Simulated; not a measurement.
AlAg (4 atoms in the cell), run with an electronic-structure code.

```
crystal:
  lattice:
    - [1.487348896896, 0.8587212860021, 8.965813657]
    - [-1.487348896896, 0.8587212860021, 8.965813657]
    - [0.0, -1.717442572004, 8.965813657]
  atoms:
    - { symbol: Al, position: [0.3759526939, 0.3759526939, 0.3759526939] }
    - { symbol: Al, position: [0.6240473061, 0.6240473061, 0.6240473061] }
    - { symbol: Ag, position: [0.8774389592, 0.8774389592, 0.8774389592] }
    - { symbol: Ag, position: [0.1225610408, 0.1225610408, 0.1225610408] }
basis:
  ecutwfc: 420
  ecutrho_ratio: 4
kpoints:
  mp_grid: { grid: [1, 1, 1] }
hamiltonian:
  xc: pbesol
scf:
  occupations: { method: gaussian, width: 0.05 }
  max_iter: 100
output:
  forces: true
  stress: true
```

Command:
```bash
dft run input.yaml --threads 4 --pin off --max-ram 9216MiB --backend cpu --events-out ev --progress --plain --runs-dir out
```

Q: How does the iteration go?

A: Converged, in 9 iterations. The residual falls at every step. The input holds a fault (one k-point for a small cell). The SCF closed all the same, which doesn't make the results meaningful for the real system.

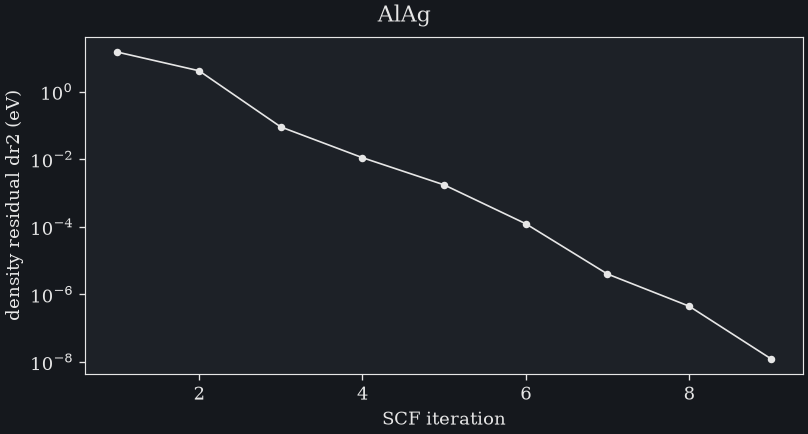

SCF iterations of a calculation: density residual dr2. The starting density is a sum of atomic densities corrected by a trained network.

A run of the calculation behind this (4 atoms in its input) took 0.4 s of wall time on 4 threads of Arm Neoverse V1, with a peak memory of 0.28 GiB. The host was shared, and the program was a development build.
